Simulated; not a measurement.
## CH₇BClNSi: molecular dynamics (part 1 of 2)

- system: CH₇BClNSi, SMILES C[SiH](N)BCl
- method: RKS BLYP-d3bjatm/def2-SVP

The geometry comes from this level: PBE0-D4/def2-TZVP.

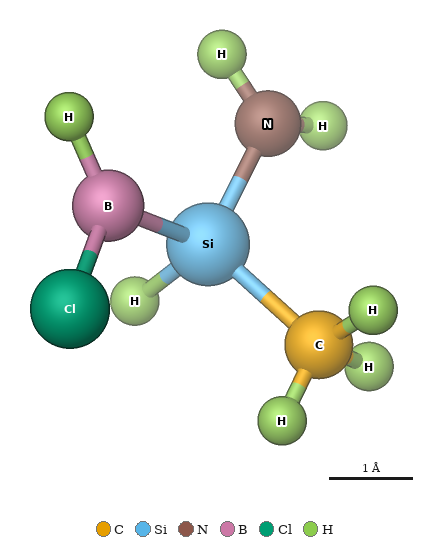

**Figure 1.** The structure as given in the input (ball-and-stick view, seen at a tilt).

### Input file
```yaml
crystal:
  periodic: [false, false, false]
  atoms:
    - {symbol: C, position_ang: [-1.347564, 0.921843, -0.030139]}
    - {symbol: Si, position_ang: [-0.004448, -0.348171, -0.302668]}
    - {symbol: N, position_ang: [-0.069514, -1.527313, 0.957744]}
    - {symbol: B, position_ang: [1.846835, 0.452257, -0.305472]}
    - {symbol: Cl, position_ang: [2.102374, 2.005733, -1.060546]}
    - {symbol: H, position_ang: [-1.300819, 1.692027, -0.803815]}
    - {symbol: H, position_ang: [-1.240108, 1.402634, 0.944380]}
    - {symbol: H, position_ang: [-2.337652, 0.460783, -0.077194]}
    - {symbol: H, position_ang: [-0.198954, -0.902383, -1.687477]}
    - {symbol: H, position_ang: [0.724423, -2.128796, 1.109424]}
    - {symbol: H, position_ang: [-0.926626, -2.024786, 1.141984]}
    - {symbol: H, position_ang: [2.828952, -0.059031, 0.147679]}
basis:
  gaussian: {orbitals: def2-SVP}
hamiltonian: {xc: {name: BLYP}, dispersion: d3bjatm}
md: {timestep: 2 fs, n_steps: 20, ensemble: nvt_langevin, temperature: 1500, initial_velocities: maxwell_boltzmann, friction: 0.01, seed: 276}
```

Launched with:
```bash
dft run in.yaml --threads 4 --pin off --events-out ev --progress --plain --max-ram 10444MiB
```

### The program's output
```
Functional definition: BLYP
  name "BLYP"
  cite "Becke, Phys. Rev. A 38, 3098 (1988) doi:10.1103/PhysRevA.38.3098"
  cite "Lee, Yang & Parr, Phys. Rev. B 37, 785 (1988) doi:10.1103/PhysRevB.37.785"
  parameter beta = 0.0042
  parameter a = 0.04918
  parameter b = 0.132
  parameter c = 0.2533
  parameter d = 0.349
  exchange = b88_x(beta = beta)
  correlation = lyp_c(a = a, b = b, c = c, d = d)
1281 factors; their error is unknown
mean field evaluation 1: about -23692.1206 eV, gradient 8.3e1 eV
mean field evaluation 2: about -23623.1176 eV, gradient 1.5e2 eV
mean field evaluation 4: about -23707.4108 eV, gradient 1.3e1 eV
mean field evaluation 8: about -23707.9825 eV, gradient 3.1e-1 eV
mean field evaluation 16: about -23707.9100 eV, gradient 1.0e-3 eV
mean field -23707.91001095 eV, -871.2496231040 hartree, gradient 7.7e-5 eV, S^2 0.000000; 0 other end points of the search recorded, 0 dependent functions left out
the calculation of the forces begins
reference -23707.91038370 eV, -871.2496368022 hartree; 28, 28 occupied and 85, 85 virtual orbitals, 1281 factors
md step     0: t =     0.00 fs  T =  1375.0 K  F+E_penalty+E_count = -23708.51132840 eV  E_kin = 2.132790 eV  (29 SCF iters)
these checks for a lower state are left out or cut short: starts, cluster_reference, orbital_swaps, neighbouring_geometries, increment
1281 factors; their error is unknown
mean field -23706.94913533 eV, -871.2143115760 hartree, gradient 2.3e-5 eV, S^2 0.000000; 0 other end points of the search recorded, 0 dependent functions left out
[... from here on the field's lines of each further geometry are left out, up to the last ...]
md step     1: t =     2.00 fs  T =  1012.2 K  F+E_penalty+E_count = -23707.55065471 eV  E_kin = 1.569989 eV  (29 SCF iters, 7 dispersion substeps)
md step     2: t =     4.00 fs  T =   755.1 K  F+E_penalty+E_count = -23707.29071306 eV  E_kin = 1.171190 eV  (30 SCF iters, 7 dispersion substeps)
md step     3: t =     6.00 fs  T =   731.9 K  F+E_penalty+E_count = -23707.16351255 eV  E_kin = 1.135334 eV  (29 SCF iters, 7 dispersion substeps)
md step     4: t =     8.00 fs  T =   804.7 K  F+E_penalty+E_count = -23707.41015570 eV  E_kin = 1.248194 eV  (30 SCF iters, 7 dispersion substeps)
md step     5: t =    10.00 fs  T =   758.7 K  F+E_penalty+E_count = -23707.06753833 eV  E_kin = 1.176850 eV  (30 SCF iters, 7 dispersion substeps)
md step     6: t =    12.00 fs  T =  1134.5 K  F+E_penalty+E_count = -23707.59177895 eV  E_kin = 1.759694 eV  (29 SCF iters, 7 dispersion substeps)
md step     7: t =    14.00 fs  T =   969.3 K  F+E_penalty+E_count = -23707.21819365 eV  E_kin = 1.503470 eV  (29 SCF iters, 7 dispersion substeps)
md step     8: t =    16.00 fs  T =   655.9 K  F+E_penalty+E_count = -23706.69964462 eV  E_kin = 1.017390 eV  (28 SCF iters, 7 dispersion substeps)
md step     9: t =    18.00 fs  T =  1050.8 K  F+E_penalty+E_count = -23707.45278770 eV  E_kin = 1.629937 eV  (29 SCF iters, 7 dispersion substeps)
md step    10: t =    20.00 fs  T =   782.4 K  F+E_penalty+E_count = -23706.94757447 eV  E_kin = 1.213575 eV  (30 SCF iters, 7 dispersion substeps)
md step    11: t =    22.00 fs  T =  1026.2 K  F+E_penalty+E_count = -23707.47056690 eV  E_kin = 1.591699 eV  (30 SCF iters, 7 dispersion substeps)
md step    12: t =    24.00 fs  T =  1105.9 K  F+E_penalty+E_count = -23707.46752018 eV  E_kin = 1.715436 eV  (29 SCF iters, 7 dispersion substeps)
md step    13: t =    26.00 fs  T =   959.2 K  F+E_penalty+E_count = -23707.01549151 eV  E_kin = 1.487886 eV  (29 SCF iters, 7 dispersion substeps)
md step    14: t =    28.00 fs  T =   997.0 K  F+E_penalty+E_count = -23707.19961948 eV  E_kin = 1.546507 eV  (30 SCF iters, 7 dispersion substeps)
md step    15: t =    30.00 fs  T =  1125.3 K  F+E_penalty+E_count = -23707.38132193 eV  E_kin = 1.745459 eV  (30 SCF iters, 7 dispersion substeps)
md step    16: t =    32.00 fs  T =   961.9 K  F+E_penalty+E_count = -23707.15935968 eV  E_kin = 1.491997 eV  (30 SCF iters, 7 dispersion substeps)
md step    17: t =    34.00 fs  T =   964.8 K  F+E_penalty+E_count = -23707.23994418 eV  E_kin = 1.496517 eV  (30 SCF iters, 7 dispersion substeps)
md step    18: t =    36.00 fs  T =  1013.3 K  F+E_penalty+E_count = -23707.43046494 eV  E_kin = 1.571681 eV  (29 SCF iters, 7 dispersion substeps)
md step    19: t =    38.00 fs  T =   827.4 K  F+E_penalty+E_count = -23707.09948319 eV  E_kin = 1.283338 eV  (31 SCF iters, 7 dispersion substeps)
the calculation of the forces begins
reference -23706.67855062 eV, -871.2043677713 hartree; 28, 28 occupied and 85, 85 virtual orbitals, 1281 factors
1281 factors; their error is unknown
mean field evaluation 192: about -23706.7546 eV, gradient 6.2e-2 eV
mean field -23706.67817547 eV, -871.2043539850 hartree, gradient 1.2e-5 eV, S^2 0.000000; 1 other end points of the search recorded, 0 dependent functions left out
the calculation of the forces begins
reference -23706.67855062 eV, -871.2043677713 hartree; 28, 28 occupied and 85, 85 virtual orbitals, 1281 factors
md step    20: t =    40.00 fs  T =   892.4 K  F+E_penalty+E_count = -23707.26695807 eV  E_kin = 1.384162 eV  (31 SCF iters, 7 dispersion substeps)
```

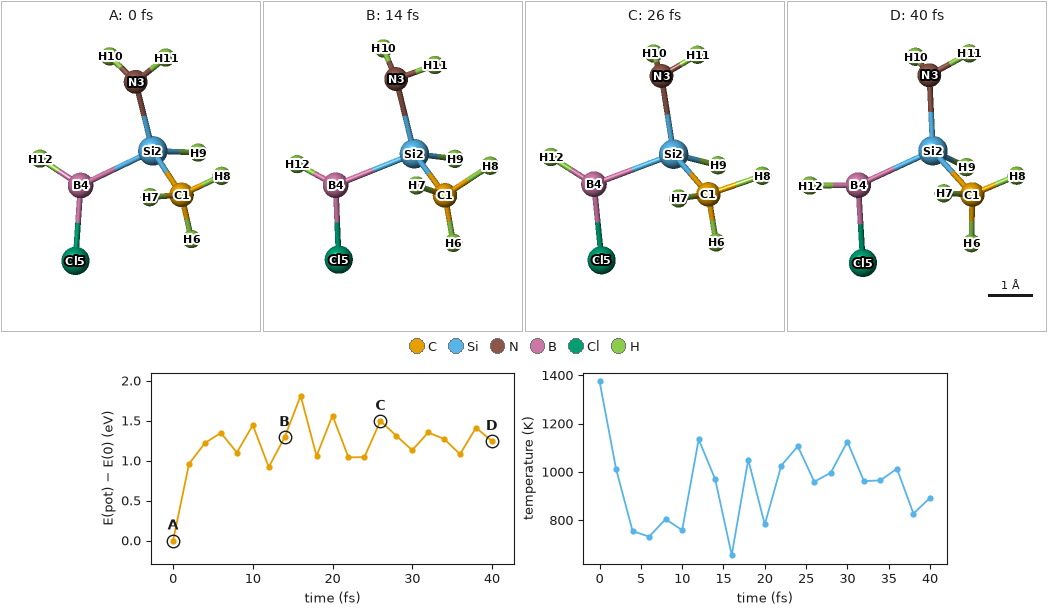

**Figure 2.** Frames of the molecular dynamics (ball-and-stick, seen at a tilt) above the curves, on which the letters mark them. The trajectory kept here has 21 frames over 40 fs. The temperature starts at 1375 K, ranges from 656 to 1375 K and averages 969 K over the second half. The potential energy ends 1.244 eV above its first value. After an unweighted best fit of the last frame on the first, the root-mean-square displacement is 0.40 Å, and H12 has moved furthest (0.87 Å).

```
Total energy: -23707.26733321 eV, -871.2260051327 hartree
Atom 0 at    -1.429570     1.089042     0.079292 Å, force     0.956608     1.371557     0.743383 eV/Å
Atom 1 at     0.052615    -0.126641    -0.186740 Å, force    -0.310093    -0.057350    -0.695746 eV/Å
Atom 2 at    -0.067943    -1.696622     0.574294 Å, force    -3.460598    -0.080289     0.830182 eV/Å
Atom 3 at     1.887135     0.679031    -0.039235 Å, force    -0.774787     2.716095    -0.493701 eV/Å
Atom 4 at     2.197628     2.188550    -1.122306 Å, force    -0.501068    -1.221032     0.080911 eV/Å
Atom 5 at    -1.080311     2.004648    -0.663812 Å, force    -1.328960    -1.873899     1.689906 eV/Å
Atom 6 at    -1.432236     1.436799     1.202848 Å, force    -0.047119    -0.179825    -1.735907 eV/Å
Atom 7 at    -2.457733     0.613798    -0.105157 Å, force     1.125839     0.630895    -0.276458 eV/Å
Atom 8 at     0.096898    -0.222448    -1.649478 Å, force    -0.278672    -0.235310    -1.047707 eV/Å
Atom 9 at     0.646090    -2.292773     0.229974 Å, force     1.000917    -1.299928    -0.381336 eV/Å
Atom 10 at    -1.052756    -2.204285     0.520836 Å, force     2.455038     1.143302     0.036843 eV/Å
Atom 11 at     2.639130     0.938949     0.797124 Å, force     1.162896    -0.914215     1.249630 eV/Å
Dipole moment:    -0.228993    -0.340087     0.085950 e Å
```

### Trajectory as extended XYZ (Å, eV, eV/Å), 17 of the 21 frames kept, from step=0 to step=20
```
12
Properties=species:S:1:pos:R:3:forces:R:3 step=0 time_fs=0.0 energy=-23708.51133 temperature=1375.0
C    -1.3476    0.9218   -0.0301    0.0464  -0.0414  -0.0327
Si   -0.0044   -0.3482   -0.3027    0.3848   0.1432  -0.3812
N    -0.0695   -1.5273    0.9577   -0.0007   0.2663   0.3665
B     1.8468    0.4523   -0.3055   -0.3058  -0.2346   0.1176
Cl    2.1024    2.0057   -1.0605    0.0826   0.5531  -0.2692
H    -1.3008    1.6920   -0.8038    0.0318   0.3816  -0.3784
H    -1.2401    1.4026    0.9444    0.0517   0.2373   0.4837
H    -2.3377    0.4608   -0.0772   -0.5015  -0.2134  -0.0184
H    -0.1990   -0.9024   -1.6875   -0.0657  -0.0724  -0.2910
H     0.7244   -2.1288    1.1094    0.5478  -0.4316   0.1071
H    -0.9266   -2.0248    1.1420   -0.5955  -0.3728   0.1450
H     2.8290   -0.0590    0.1477    0.3242  -0.2154   0.1512
12
Properties=species:S:1:pos:R:3:forces:R:3 step=1 time_fs=2.0 energy=-23707.55065 temperature=1012.2
C    -1.3418    0.9353   -0.0124   -3.0087  -1.8071  -2.1345
Si   -0.0116   -0.3324   -0.3097    0.7570  -0.5381  -1.0125
N    -0.0555   -1.5376    0.9441   -7.3255   2.4785  -0.0518
B     1.8422    0.4559   -0.2630   -1.3774   0.6125  -0.6858
Cl    2.1089    1.9951   -1.0601   -0.0499   0.6369  -0.2962
H    -1.3743    1.7140   -0.7870    0.3814   0.2963  -0.1647
H    -1.1153    1.3655    0.9385   -0.5303   0.5662   1.3873
H    -2.4839    0.4025   -0.2091    2.7364   1.2921   1.2069
H    -0.1349   -0.9056   -1.7551   -0.0737   0.2507   0.4505
H     0.6244   -2.1538    1.0597    4.2606  -3.9004   0.6782
H    -1.0557   -2.0311    1.0735    2.7159   1.1448  -0.2311
H     2.8231    0.0320    0.1302    1.5143  -1.0325   0.8537
12
Properties=species:S:1:pos:R:3:forces:R:3 step=2 time_fs=4.0 energy=-23707.29071 temperature=755.1
C    -1.3450    0.9416    0.0028   -2.9329  -0.3665  -2.1296
Si   -0.0183   -0.3157   -0.3169    1.1211  -0.9256  -1.4584
N    -0.0609   -1.5387    0.9278   -1.5982  -2.5911   0.8470
B     1.8290    0.4645   -0.2231   -0.2515   0.4272  -0.6331
Cl    2.1143    1.9855   -1.0605   -0.1574   0.7121  -0.2889
H    -1.4420    1.7581   -0.7929    0.7518  -0.5558   0.7937
H    -1.0231    1.3669    0.9882   -1.2975  -0.0597  -0.0672
H    -2.5319    0.4008   -0.2917    2.9782   1.3117   1.8529
H    -0.0807   -0.8862   -1.8148   -0.1248   0.4312   0.9081
H     0.6916   -2.3202    1.0356   -1.5835   1.6600  -0.4225
H    -1.0750   -1.9882    1.0234    2.5345   0.7712  -0.0564
H     2.8753    0.0649    0.1255    0.5603  -0.8146   0.6545
12
Properties=species:S:1:pos:R:3:forces:R:3 step=4 time_fs=8.0 energy=-23707.41016 temperature=804.7
C    -1.3794    0.9598    0.0238    1.6524   0.8544   0.2197
Si   -0.0282   -0.2842   -0.3413    1.4498  -0.7713   0.1720
N    -0.0695   -1.5614    0.9106    4.6284   0.4043  -0.6094
B     1.8152    0.4893   -0.1591    2.1620  -0.2659  -0.5307
Cl    2.1212    1.9741   -1.0591   -0.2468   0.8753  -0.2711
H    -1.5391    1.7726   -0.7133    1.2343   0.5586   0.0913
H    -1.0296    1.3178    1.0624   -1.4882  -0.1753  -1.0002
H    -2.3291    0.5469   -0.2164   -1.7678  -1.2499   1.1779
H    -0.0255   -0.7911   -1.7762   -0.2257   0.0615   0.0264
H     0.6321   -2.4015    0.9122   -1.5761   1.9141  -0.2067
H    -0.9676   -1.8555    0.9492   -4.0650  -2.0498   0.6368
H     3.0162    0.0804    0.1260   -1.7574  -0.1559   0.2939
12
Properties=species:S:1:pos:R:3:forces:R:3 step=5 time_fs=10.0 energy=-23707.06754 temperature=758.7
C    -1.3924    0.9773    0.0340    6.5968   1.5569   0.4208
Si   -0.0265   -0.2702   -0.3518    1.2200  -0.4026   1.7840
N    -0.0537   -1.5779    0.9040   -5.5982   4.1375  -0.3680
B     1.8253    0.5011   -0.1348    1.8687  -0.3246  -0.7740
Cl    2.1223    1.9738   -1.0582   -0.2177   0.9287  -0.2539
H    -1.5293    1.7786   -0.6645    0.9352   1.4557  -0.6151
H    -1.1328    1.2492    1.0486   -0.4499   0.6682   0.7209
H    -2.2501    0.5877   -0.0983   -7.2025  -3.8578  -0.0896
H    -0.0507   -0.7263   -1.7266   -0.1885  -0.3649  -1.1472
H     0.5233   -2.3235    0.8449    2.5943  -3.5212  -0.4312
H    -1.1002   -1.8755    0.9269    2.0424  -0.1042   0.3203
H     3.0166    0.0846    0.1194   -1.6007  -0.1717   0.4330
```

Time and hardware: the run behind this (12 atoms in its input) needed 14 s (wall time) on 4 threads of Intel Xeon Platinum 8581C. The host was shared, and the program was a development build.
